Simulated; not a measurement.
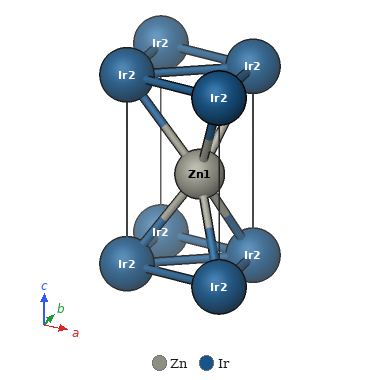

The system is ZnIr (P-6m2, No. 187; 2 atoms in the cell); the picture shows the reference structure. The energy is mapped over the lattice constants a and c of the conventional cell. First axis: lattice constant a (and b). Second axis: lattice constant c. Nothing is relaxed (symmetry fixes all fractional coordinates). The scan uses a 7 × 7 grid. Energies are in meV/atom, from the lowest grid point. Computed with DFT LDA, scalar-relativistic, plane waves, PAW. Settings: cutoff 520 eV, k-mesh 18×18×12 in the order of the run's cell vectors, gaussian smearing 0.15 eV, no spin polarisation.

Its coordinates:

```xyz
2
Lattice="2.7418 0.0000 0.0000 -1.3709 2.3745 0.0000 0.0000 0.0000 4.1057" Properties=species:S:1:pos:R:3 pbc="T T T"
Zn    1.3709    0.7915    2.0528
Ir    0.0000    0.0000    0.0000
```

The input of one point:

```yaml
crystal:
  lattice:
    - [2.741802977, 0.0, 0.0]
    - [-1.3709014885, 2.3744710302, 0.0]
    - [0.0, 0.0, 4.1056849132]
  atoms:
    - { symbol: Zn, position: [0.6666666667, 0.3333333333, 0.5] }
    - { symbol: Ir, position: [0.0, 0.0, 0.0] }
basis:
  ecutwfc: 520.0
kpoints:
  mp_grid: { grid: [18, 18, 12] }
hamiltonian:
  xc: lda
scf:
  occupations: { method: gaussian, width: 0.15 }
output:
  forces: true
  stress: true
  eigenvalues: true
```

Range: lattice constant a (and b) from 2.605 to 2.879 Å; lattice constant c from 3.777 to 4.434 Å.

### What will the energy surface look like?

The lowest grid point is at lattice constant a (and b) = 2.742 Å, lattice constant c = 4.106 Å. No other kind of well shows on this grid. The highest grid point, lattice constant a (and b) = 2.605 Å, lattice constant c = 3.777 Å, lies 455 meV/atom above the lowest. Round the minimum the valley is somewhat tilted: raising lattice constant a (and b) shifts the best value of lattice constant c downwards (coupling k₁₂/√(k₁₁k₂₂) about 0.5).

```csv
"lattice constant c ↓, lattice constant a (and b) →",2.605,2.650,2.696,2.742,2.788,2.833,2.879
4.434,120,78,70,90,135,198,278
4.325,106,52,33,43,78,133,205
4.215,113,45,13,12,36,82,146
4.106,146,61,14,0,13,48,102
3.996,208,106,43,14,13,36,78
3.887,309,186,104,58,41,49,78
3.777,455,308,205,138,102,93,105
```

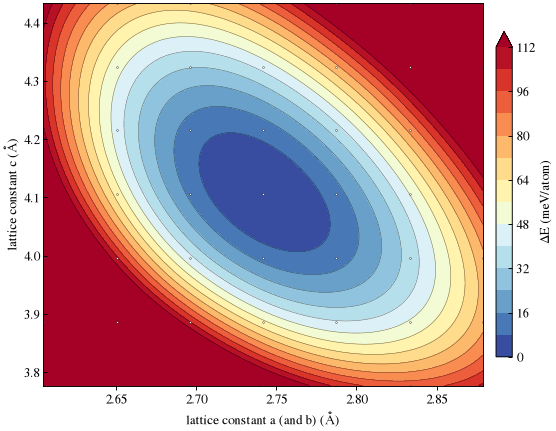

In the figure: filled contours, dots at the grid points, one colour for all values above the top of the scale. Between grid points the surface is interpolated.

The whole map (49 points run) took 14 min on 1 thread of Arm Neoverse V1, with other jobs on the host.
